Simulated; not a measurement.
# Ga2O3 (R-3c):V_Ga, thermodynamic levels from a 80-atom cell, part 3 of 3

Aim: at which Fermi levels does V_Ga in Ga2O3 (R-3c) change its charge? The model is a cell of 80 host atoms with 1 Ga taken out.

Place-levels on PBEsol runs: charge-transition levels and formation energies with image-charge correction and potential alignment at the atomic sites; PAW set soft_1.

So far. Step 3 (Levels against the band edges, PBEsol): Under PBEsol the gap is 2.70 eV, (+1/0) -0.07 (outside the gap), (0/−1) 0.32, (−1/−2) 0.73, (−2/−3) 1.17 eV.

**4. Effect of the sampling**

The relaxations' own energies give the levels at their sampling, for comparison.

The input, levels.relax_mesh.yaml:

```yaml
host:
  run: host.relax.run
states: [qm3.relax.run, qm2_M1.relax.run, qm1.relax.run, qm1_M2.relax.run, q0_M1.relax.run, q0_M3.relax.run, qp1.relax.run, qp1_M2.relax.run]
chemical_potentials:
  Ga:
    energy: -3743.205341
    dataset: <sha256 of the dataset>
```

The run is started by

```bash
$ dft place-levels levels.relax_mesh.yaml -- --threads 8 --pin off --max-ram 15073MiB
```

Numbers of over 12 decimals in the logs are rounded to 6 here.

The program printed:

```text
(+1/0) 0.041 eV beneath the valence edge (-0.049 eV without the band-filling correction), in the valence band
(0/-1) 0.308 eV above the valence edge, 2.385 eV under the conduction edge
(-1/-2) 0.790 eV above the valence edge, 1.902 eV under the conduction edge
(-2/-3) 1.174 eV above the valence edge, 1.518 eV under the conduction edge
formation energy of charge +1: +9.471 eV with the Fermi level at the valence edge
formation energy of charge 0: +9.429 eV with the Fermi level at the valence edge
formation energy of charge -1: +9.737 eV with the Fermi level at the valence edge
formation energy of charge -2: +10.527 eV with the Fermi level at the valence edge
formation energy of charge -3: +11.701 eV with the Fermi level at the valence edge
  edges by pbesol, gap 2.692 eV; the host is sampled to repeats of 10.00 Å
[... the lines on each state left out ...]
```

Run time: 0.28 s. Hardware: 8 threads of Arm Neoverse V1, shared host.

Levels between neighbouring charges, in eV above the valence top:

|  | gap (eV) | (+1/0) | (0/−1) | (−1/−2) | (−2/−3) |
| --- | --- | --- | --- | --- | --- |
| one point at (¼, ¼, ¼) | 2.69 | -0.04 | 0.31 | 0.79 | 1.17 |
| a 2×2×2 shifted mesh | 2.70 | -0.07 | 0.32 | 0.73 | 1.17 |

Going from one point at (¼, ¼, ¼) to a 2×2×2 shifted mesh moves the levels that carry no band-filling term by up to 0.06 eV and formation energies against the elements by up to 0.14 eV; band-filling terms, which differ between samplings, are in these energies.

**5. place-levels, r2SCAN**

r2SCAN on the same structure is run to see how far the result rests on the functional, though not on the errors that semilocal functionals share; the sampling changes too, to one point at (¼, ¼, ¼), so differences hold both changes.

The input, qm3.r2scan/input.yaml:

```yaml
crystal:
  checkpoint: "../qm3.relax.run"
  host: checkpoint
total_charge: -3
basis:
  ecutwfc: 500
  xc_grid: 2
hamiltonian:
  xc: r2scan
  pseudopotentials: { kind: paw, paw: { folder: soft_1 } }
kpoints:
  mp_grid: { grid: [1, 1, 1], shift: [0.25, 0.25, 0.25] }
scf:
  occupations: { method: fermi_dirac, width: 0.01 }
  max_iter: 60
output:
  forces: true
  eigenvalues: true
  charged_corrections:
    epsilon: [4.48, 4.48, 4.34]
    static_epsilon: [13.08, 13.08, 18.82]
    defect_position: [0.572138, 0.572138, 0.572138]
checkpoint:
  write: "../qm3.r2scan.run"
  compress: false
  write_wavefunctions: false
  write_every: 100000
```

It took 32 s on 8 threads; peak memory 2.7 GiB; 4.1 min of CPU time.

The input, levels.r2scan.yaml:

```yaml
host:
  run: host.r2scan.run
states: [qm3.r2scan.run, qm2_M1.r2scan.run, qm1.r2scan.run, qm1_M2.r2scan.run, q0_M1.r2scan.run, q0_M3.r2scan.run, qp1.r2scan.run, qp1_M2.r2scan.run]
geometry_from:
  qm3.r2scan.run: qm3.relax.run
  qm2_M1.r2scan.run: qm2_M1.relax.run
  qm1.r2scan.run: qm1.relax.run
  qm1_M2.r2scan.run: qm1_M2.relax.run
  q0_M1.r2scan.run: q0_M1.relax.run
  q0_M3.r2scan.run: q0_M3.relax.run
  qp1.r2scan.run: qp1.relax.run
  qp1_M2.r2scan.run: qp1_M2.relax.run
  host.r2scan.run: host.relax.run
chemical_potentials:
  Ga:
    energy: -3790.270342
    dataset: <sha256 of the dataset>
```

The run is started by

```bash
$ dft place-levels levels.r2scan.yaml -- --threads 8 --pin off --max-ram 15073MiB
```

The program printed:

```text
(+1/0) 0.136 eV above the valence edge, 3.336 eV under the conduction edge
(0/-1) 0.427 eV above the valence edge, 3.044 eV under the conduction edge
(-1/-2) 1.022 eV above the valence edge, 2.449 eV under the conduction edge
(-2/-3) 1.282 eV above the valence edge, 2.190 eV under the conduction edge
formation energy of charge +1: +9.864 eV with the Fermi level at the valence edge
formation energy of charge 0: +10.000 eV with the Fermi level at the valence edge
formation energy of charge -1: +10.427 eV with the Fermi level at the valence edge
formation energy of charge -2: +11.449 eV with the Fermi level at the valence edge
formation energy of charge -3: +12.731 eV with the Fermi level at the valence edge
  edges by r2scan, gap 3.472 eV; the host is sampled to repeats of 10.00 Å
[... the lines on each state left out ...]
```

Elapsed: 0.52 s, on 8 threads.

Under r2SCAN the gap is 3.47 eV, (+1/0) 0.14, (0/−1) 0.43, (−1/−2) 1.02, (−2/−3) 1.28 eV.

**6. Side by side**

Levels between neighbouring charges, in eV above each run's own valence top:

|  | gap (eV) | (+1/0) | (0/−1) | (−1/−2) | (−2/−3) | CPU time a state at this stage (restarts are quicker than cold starts) |
| --- | --- | --- | --- | --- | --- | --- |
| PBEsol, 2×2×2 shifted mesh | 2.70 | -0.07 | 0.32 | 0.73 | 1.17 | 24 min |
| r2SCAN on PBEsol structures, (¼, ¼, ¼) | 3.47 | 0.14 | 0.43 | 1.02 | 1.28 | 12 min |

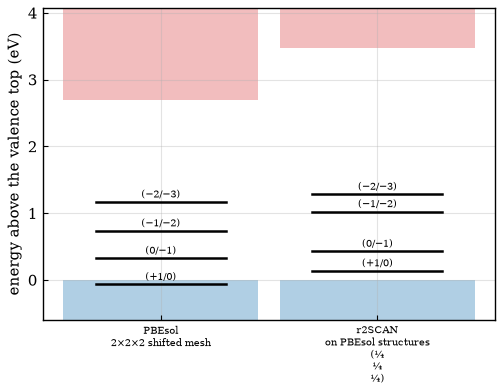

Levels between stable charges at each rung, each against its own band edges (shaded).

**7. Summary of results**

```json
{"gap of the host": "2.70 eV (PBEsol)", "level (plus 1/0)": "0.07 eV below the valence top", "level (0/minus 1)": "0.32 eV above the valence top", "level (minus 1/minus 2)": "0.73 eV above the valence top", "level (minus 2/minus 3)": "1.17 eV above the valence top", "lowest of the charges placed, just above the valence top (0.02 eV)": "0", "lowest of the charges placed, just below the conduction bottom (0.02 eV)": "−3", "lowest formation energy at mid-gap of the charges run, Ga-rich": "7.72 eV", "lowest formation energy at mid-gap of the charges run, O-rich": "2.91 eV"}
```

**Reading.** Of the charges placed (−3, −2, −1, 0 and +1), the lowest changes at 0.32 eV (0/−1), 0.73 eV (−1/−2) and 1.17 eV (−2/−3) above the valence top, in a gap of 2.70 eV. (0/−1) and (−1/−2) lie nearer to a band edge than the share of the finite-size correction in them (0.54 and 0.79 eV), and that correction holds for a localised charge alone. (+1/0) lies 0.07 eV from a band edge, less than the doubt on such levels. Charges below −3 were not placed, so these runs say nothing of levels that involve them. States placed: +1 at 2 μB and 0 μB; 0 at 3 μB and 1 μB; −1 at 2 μB and 0 μB; −2 at 1 μB; −3 at 0 μB. Other spin states or structures, where not listed, weren't placed. Corrections reach 2.4 eV, so the cell is small for these charges and their levels are rough. Going from one point at (¼, ¼, ¼) to a 2×2×2 shifted mesh moves the levels that carry no band-filling term by up to 0.06 eV and formation energies against the elements by up to 0.14 eV; band-filling terms, which differ between samplings, are in these energies. Keep in mind: PBEsol makes the gap too small and tends to spread out bound carriers; where a gas molecule sets a chemical potential or the host's formation energy, its binding is uncorrected; force components of up to 0.17 eV/Å remain in a run at the final settings.

[Logs are printed without paths, hosts, clocks, repeated set-up lines and the standing remarks that a program may print on its own settings, such as how far it seeks lower states.]

[Hosts, paths, dates, database ids (printed as entryN), source tags and the programs' standing remarks are cut or masked in the printed files.]

[Where a table of states has a column of steps, it counts the stored structures, which are thinned; the runs took as many ionic steps or more.]

[A defect's name tells the site on which it was built; relaxed atoms can leave that site.]

[For some hosts the program warned that the k-mesh of the response run may be too coarse for force constants and the static dielectric constant; such warnings are not shown here.]
